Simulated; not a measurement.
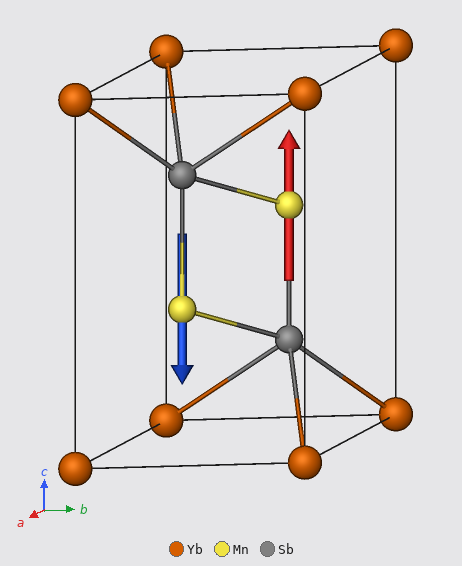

An orthographic ball-and-stick view of the structure, slightly off an axis. The simulation cell is drawn as a box. Arrows are the site magnetic moments above 0.25 μB; longer means larger, and red and blue are up and down (without spin-orbit coupling the axis itself is arbitrary).

This is the state reached for YbMn₂Sb₂. The numbers come from DFT PBE, scalar-relativistic, plane waves, PAW, using a cutoff energy of 420 eV, k-mesh 8×8×4, Gaussian smearing of 0.05 eV, collinear spins.

Name the magnetic order and give the moments.

Antiferromagnetic (within this cell). Site moments: 1 Mn +3.8 μB and 1 Mn −3.8 μB. The net spin moment of the whole cell is 0.0 μB.

Its origin is a structure as deposited in the Crystallography Open Database. It was relaxed at fixed volume with DFT PBE, scalar-relativistic, plane waves, PAW.

Timing: the PBE fixed-volume relaxation behind this (5 atoms in its input) needed 59 s of wall time on 4 threads of Arm Neoverse V1, with a peak memory of 0.77 GiB. The host was shared with other jobs. The program was a development build.
